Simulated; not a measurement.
**BH3 (triplet): correlated methods under varied settings at scale of all distances = 1.000**

What do other methods and options give for BH3 (triplet) at this geometry, and how long do they take?

The runs use an electronic-structure code, Gaussian basis; the settings change from run to run.

8 further runs of the same task are left out: 5 that didn't finish, 3 set aside as unsound or not needed.

## Step 1: The geometry

The geometry derives from a PBE0/def2-TZVP stationary point (not a proven minimum). All distances are scaled together.

4 atoms, charge 0, spin multiplicity 3.

Atoms are counted from 1 here; the program's logs count them from 0.

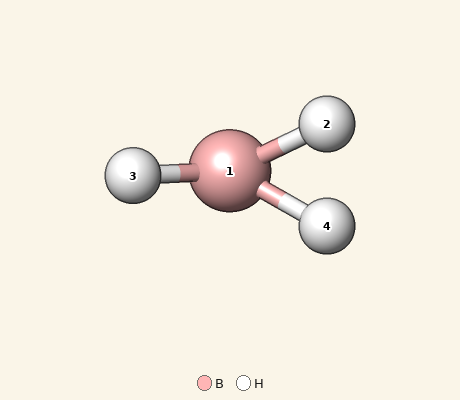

The geometry (boron pink, hydrogen white); atoms are numbered from 1 in the order of the file.

## Step 2: NEVPT4(SD)(6,6)/cc-pVDZ

Contents of in.yaml:

```yaml
crystal:
  periodic: [false, false, false]
  atoms:
    - {symbol: B, position_ang: [-0.114887, 0.000009, 0.089052]}
    - {symbol: H, position_ang: [0.311423, 0.539087, -0.991887]}
    - {symbol: H, position_ang: [0.609492, -0.000048, 1.028622]}
    - {symbol: H, position_ang: [0.311340, -0.539134, -0.991888]}
basis:
  gaussian: {orbitals: cc-pVDZ}
magnetization: {spin_polarized: false, initial_magnetization: 2}
correlation: {method: fic_nevpt4_sd, electrons: outside_noble_gas, active_space: {window: {electrons: 6, orbitals: 6}}}
```

Command:

```bash
> dft run in.yaml --threads 1 --pin off --events-out ev --progress --plain --max-ram 2393MiB
```

The log of the run:

```text
Functional definition: HF
  name "HF"
  cite "Fock, Z. Phys. 61, 126 (1930) doi:10.1007/BF01340294"
  parent pbe
  exchange = exact_x
  correlation = 0
261 factors; integrals over basis functions are off by at most 1.3e-3 eV
mean field evaluation 1: about -713.6427 eV, gradient 1.0e1 eV
mean field evaluation 2: about -713.6433 eV, gradient 1.0e1 eV
mean field evaluation 4: about -714.5201 eV, gradient 5.1e-1 eV
mean field evaluation 8: about -714.5229 eV, gradient 2.1e-4 eV
mean field -714.52285932 eV, -26.2582307589 hartree, gradient 1.7e-6 eV, S^2 2.000000; 0 other end points of the search recorded, 0 dependent functions left out
reference -714.52285932 eV, -26.2582307589 hartree; 5, 3 occupied and 24, 26 virtual orbitals, 261 factors
state -715.28073297 eV, -26.2860821021 hartree
state -715.28073297 eV, -26.2860821021 hartree; corrected -717.47381483 eV, -26.3666763737 hartree
state -715.26853474 eV, -26.2856338252 hartree
state -715.26853474 eV, -26.2856338252 hartree; corrected -717.48121812 eV, -26.3669484396 hartree
state -715.26853474 eV, -26.2856338252 hartree; corrected -717.48121812 eV, -26.3669484396 hartree
the orbitals are reached from a further start. From the first start the search ends at -715.28072909 eV, -26.2860819594 hartree
WARN: the results are in doubt because another end's mean lies 0.012 eV lower, and its corrected mean 0.007 eV higher
Total energy: -717.48121812 eV, -26.3669484396 hartree
In doubt: another end's mean lies 0.012 eV lower, and its corrected mean 0.007 eV higher
```

It took 0.9 s on 1 thread of Arm Neoverse V2, shared host.

From the report: 192 determinants; active occupations 2.00, 1.97, 1.00, 1.00, 0.02, 0.01. The program marks this result as in doubt; its last lines say why.

## Step 3: CCSD(T) on UHF/6-31G

Contents of in.yaml:

```yaml
crystal:
  periodic: [false, false, false]
  atoms:
    - {symbol: B, position_ang: [-0.114887, 0.000009, 0.089052]}
    - {symbol: H, position_ang: [0.311423, 0.539087, -0.991887]}
    - {symbol: H, position_ang: [0.609492, -0.000048, 1.028622]}
    - {symbol: H, position_ang: [0.311340, -0.539134, -0.991888]}
basis:
  gaussian: {orbitals: 6-31G}
magnetization: {spin_polarized: true, initial_magnetization: 2}
correlation: {method: ccsd_t, electrons: outside_noble_gas, diis_vectors: 2}
```

Launched as before.

The log of the run:

```text
Functional definition: HF
  name "HF"
  cite "Fock, Z. Phys. 61, 126 (1930) doi:10.1007/BF01340294"
  parent pbe
  exchange = exact_x
  correlation = 0
222 factors; integrals over basis functions are off by at most 4.9e-4 eV
mean field evaluation 1: about -713.0666 eV, gradient 8.0e0 eV
mean field evaluation 2: about -713.0679 eV, gradient 8.0e0 eV
mean field evaluation 4: about -713.8313 eV, gradient 8.5e-1 eV
mean field evaluation 8: about -713.8487 eV, gradient 6.9e-3 eV
mean field evaluation 16: about -713.8447 eV, gradient 3.2e-1 eV
mean field -713.84873433 eV, -26.2334571225 hartree, gradient 1.0e-6 eV, S^2 2.005111; 0 other end points of the search recorded, 0 dependent functions left out
1 core orbitals not correlated: weight in the atoms' cores, before any rotation towards them, 1.000 or more for the frozen orbitals, at most 0.000 for the correlated occupied ones
reference -713.84873433 eV, -26.2334571225 hartree; 4, 2 occupied and 10, 12 virtual orbitals, 222 factors
second order -1.36814938 eV of doubles, -0.00000000 eV of singles
cycle   1  -1.69108576 eV  change   -3.2e-1 eV  update   4.2e-2
cycle   2  -1.82934954 eV  change   -1.4e-1 eV  update   1.7e-2
cycle   3  -1.83754426 eV  change   -8.2e-3 eV  update   4.6e-3
cycle   4  -1.83820540 eV  change   -6.6e-4 eV  update   1.2e-3
cycle   5  -1.83830246 eV  change   -9.7e-5 eV  update   5.2e-4
cycle   6  -1.83836696 eV  change   -6.4e-5 eV  update   1.3e-4
cycle   7  -1.83845275 eV  change   -8.6e-5 eV  update   5.9e-5
cycle   8  -1.83850419 eV  change   -5.1e-5 eV  update   2.2e-5
cycle   9  -1.83851709 eV  change   -1.3e-5 eV  update   8.3e-6
cycle  10  -1.83851907 eV  change   -2.0e-6 eV  update   3.8e-6
perturbative correction -0.02566212 eV, -0.0009430654 hartree
Total energy: -715.71291552 eV, -26.3019645176 hartree
```

Run time: 0.15 s. Hardware: 1 thread of Arm Neoverse V2, shared host.

From the report: ⟨S²⟩ of the determinant 2.005 (pure triplet: 2.00); correlation -1.8642 eV; T1 0.007; largest double amplitude 0.04.

## Step 4: CASCI(2,6)/def2-SVP

in.yaml, as its differences from that of step 3:

```diff
@@ -8,4 +8,5 @@
 basis:
-  gaussian: {orbitals: 6-31G}
-magnetization: {spin_polarized: true, initial_magnetization: 2}
-correlation: {method: ccsd_t, electrons: outside_noble_gas, diis_vectors: 2}
+  gaussian: {orbitals: def2-SVP}
+magnetization: {spin_polarized: false, initial_magnetization: 2}
+hamiltonian: {pseudopotentials: {relativity: none}}
+correlation: {active_space: {window: {electrons: 2, orbitals: 6}, fixed_orbitals: true}}
```

Same command.

The log of the run:

```text
Functional definition: HF
  name "HF"
  cite "Fock, Z. Phys. 61, 126 (1930) doi:10.1007/BF01340294"
  parent pbe
  exchange = exact_x
  correlation = 0
302 factors; integrals over basis functions are off by at most 1.0e-3 eV
mean field evaluation 1: about -713.0922 eV, gradient 1.1e1 eV
mean field evaluation 2: about -713.0930 eV, gradient 1.1e1 eV
mean field evaluation 4: about -713.9651 eV, gradient 5.0e-1 eV
mean field evaluation 8: about -713.9674 eV, gradient 4.6e-4 eV
mean field -713.96740657 eV, -26.2378182468 hartree, gradient 2.8e-6 eV, S^2 2.000000; 0 other end points of the search recorded, 0 dependent functions left out
reference -713.96740657 eV, -26.2378182468 hartree; 5, 3 occupied and 24, 26 virtual orbitals, 302 factors
state -713.97942075 eV, -26.2382597598 hartree
Total energy: -713.97942075 eV, -26.2382597598 hartree
```

Wall time 0.09 s (1 thread of Arm Neoverse V2, shared host).

From the report: 16 determinants; active occupations 1.00, 1.00, 0.00, 0.00, 0.00, 0.00.

## Step 5: All runs side by side

Where basis and cores are those of an earlier FCI/cc-pVDZ run (-717.5604 eV), and the state is the same kind, the miss against it is given. † marks a result that the program doubts.

```
                    level         correlated  functions  energy (eV)  from FCI (meV)    time
NEVPT4(SD)(6,6)/cc-pVDZ †  outside noble gas         29    -717.4812            79.1   0.9 s
     CCSD(T) on UHF/6-31G  outside noble gas         15    -715.7129                  0.15 s
      CASCI(2,6)/def2-SVP                            29    -713.9794                  0.09 s
```

## Step 6: What came out

| quantity | value |
| --- | --- |
| runs | 3 |
| quickest | CASCI(2,6)/def2-SVP, 0.09 s |
| slowest | NEVPT4(SD)(6,6)/cc-pVDZ †, 0.9 s |

In words: Total energies in different bases, with other cores or another treatment of relativity can't be set against each other. NEVPT4(SD)(6,6)/cc-pVDZ † took 10 times as long as CASCI(2,6)/def2-SVP; the jobs differ in more than the method.
